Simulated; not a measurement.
# Refractive index and extinction of AlAs

AlAs in the cubic space group F4̄3m, a = 5.661 Å. The response was computed with PBE, for independent particles, on a mesh of 8 × 8 × 8 k-points, with Gaussian lines of 0.17 eV full width. The curves follow from the dielectric function.

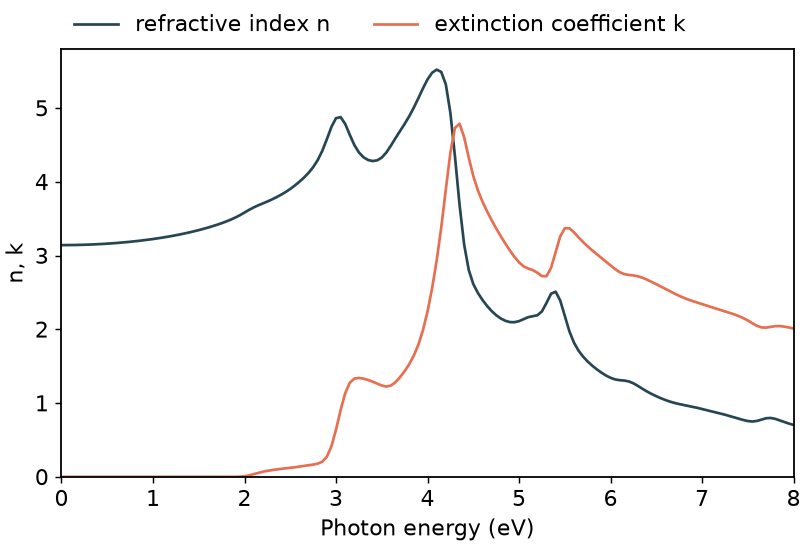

Far below the gap n is 3.14, and at 1 eV it has grown to 3.22. The smallest vertical gap on the mesh is 2.05 eV. n is largest at 4.1 eV, with 5.52. k, which sets how fast the wave dies away, is largest at 4.3 eV (4.79).

Weak waves in the curves can still stem from the k-mesh. Excitons are missing, so measured absorption is stronger near its onset. Local fields are left out too. The smallest gap of all, 1.55 eV on the mesh, is indirect; the weak absorption that sets in there needs phonons and is missing here. PBE as a rule gives too small gaps, so direct absorption probably starts at a higher energy in the real crystal.

Run time: 4.6 s on 4 threads of Arm Neoverse V1, shared host (SCF and optical response, PBE, AlAs, 2 atoms, k-mesh 7×7×7, cutoff 420 eV, dense mesh 8×8×8).
